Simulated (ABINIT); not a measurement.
# Band structure of KBr

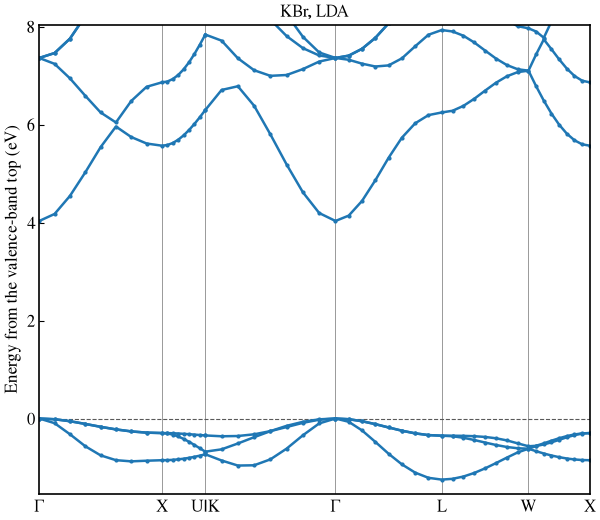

KBr in the cubic space group Fm3̄m, a = 6.600 Å. The plot shows bands computed with LDA in ABINIT (a plane-wave cutoff of 871 eV). Dots are the computed points. Zero is the top of the valence band.

Both band edges lie at Γ on this path. The gap is 4.03 eV and direct on this path, to within 0.01 eV. The top valence bands (3 of them) reach down to −1.2 eV. Gaps from LDA tend to fall short of measured ones, often by a third or more. Spin–orbit coupling isn't included.

| point | highest filled (eV) | lowest empty (eV) | difference (eV) |
| --- | --- | --- | --- |
| Γ | 0.00 | 4.03 | 4.03 |
| X | −0.30 | 5.57 | 5.87 |
| U | −0.35 | 6.30 | 6.64 |
| K | −0.35 | 6.30 | 6.64 |
| L | −0.35 | 6.25 | 6.60 |
| W | −0.57 | 7.10 | 7.67 |

Wall times in the study that this comes from, which may hold more runs than are used here (ABINIT, LDA, KBr, 2 atoms, cutoff 32 Ha), all on 4 MPI ranks of Arm Neoverse V2, shared host:

| run | k-mesh | wall time |
| --- | --- | --- |
| SCF | 6×6×6 | 7.2 s |
| bands | – | 16 s |

Each time is that of one step. Some steps read the files of earlier runs, which need not all be listed here.
